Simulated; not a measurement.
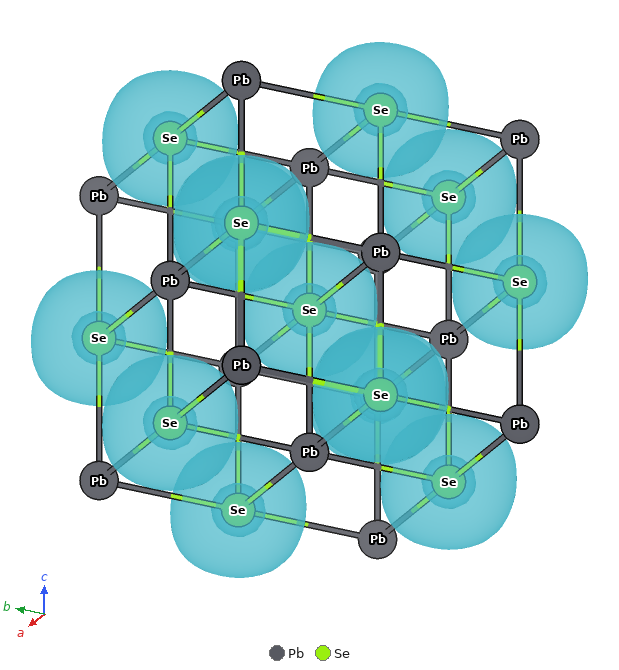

PbSe. Isosurface of the electron localisation function at 0.6 (cyan), seen at an oblique angle. Only the valence region is drawn (cores and ρ < 0.01 e/Å³ removed). Sticks mark near contacts.

Space group Fm-3m; computed pressure about 4 GPa in this cell.

The calculation used an electronic-structure code, DFT LDA+D3(BJ), scalar-relativistic, plane waves, PAW.

In a PAW calculation such maps are meaningful between the atoms, not at the nuclei.

> Identify the bonds, lone pairs and shells in this picture.

The surface consists of four regions wrapped around Se (the valence shell of each), counted in one cell of 8 atoms. Any copies at cell faces, edges or corners count once. Profiles from the grid: Pb–Se (2.93 Å): the ELF is about 0.30 at the midpoint.

The LDA+D3(BJ) single point behind this (2 atoms in its input) took 1.4 s (wall time) on one thread of AMD EPYC 9R45 (Zen 5), with a peak memory of 0.42 GiB. The host was shared, so the time is rough. The program was a development build.
